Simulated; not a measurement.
# ZrO₂: n-type power factor against doping

ZrO₂ in the tetragonal space group P4₂/nmc; a = 3.584 Å and c = 5.178 Å, at 600 K. Bands from the unnamed code (r²SCAN, 12 × 12 × 8 k-points) were interpolated to a fine mesh. The curves assume rigid bands and one relaxation time τ for all carriers. The cell was relaxed with PBEsol.

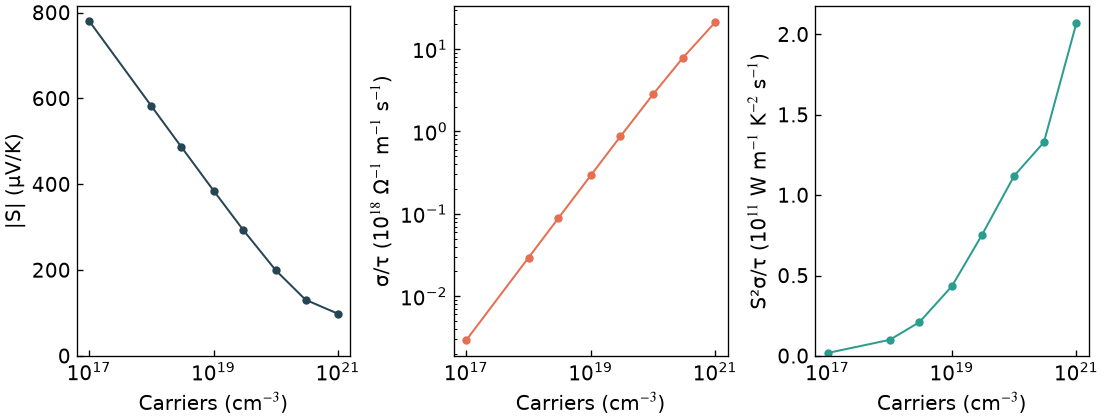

|S| falls with doping while the conductivity rises, so their combination S²σ has a best doping. Here S²σ/τ still rises at 10²¹ cm⁻³, the heaviest doping shown, where |S| is 98 µV/K. To turn this into a power factor one needs τ, which these bands don't give: with τ = 10 fs it would be 21 µW cm⁻¹ K⁻². A crystal with so wide a gap can hardly be doped like this; the curves show what its bands alone would give. The runs have no spin–orbit coupling. Pure ZrO₂ takes this form only at high temperature.

Values given without a source come from calculations.

Wall times in the study that this comes from, which may hold more runs than are used here (unnamed code, r2SCAN, ZrO2, 6 atoms, k-mesh 6×6×4, cutoff 600 eV), all on 8 threads of Arm Neoverse V1, shared host:

| run | dense mesh | runs | wall time |
| --- | --- | --- | --- |
| SCF | – | 1 | 2.9 s |
| SCF, dense-mesh levels and bands, from a saved state | 12×12×8 | 1 | 6.8 s |
| SCF and states at listed k-points, from a saved state | – | 3 | 2.4 to 8.2 s each |

Each time is that of one step. Some steps read the files of earlier runs, which need not all be listed here.
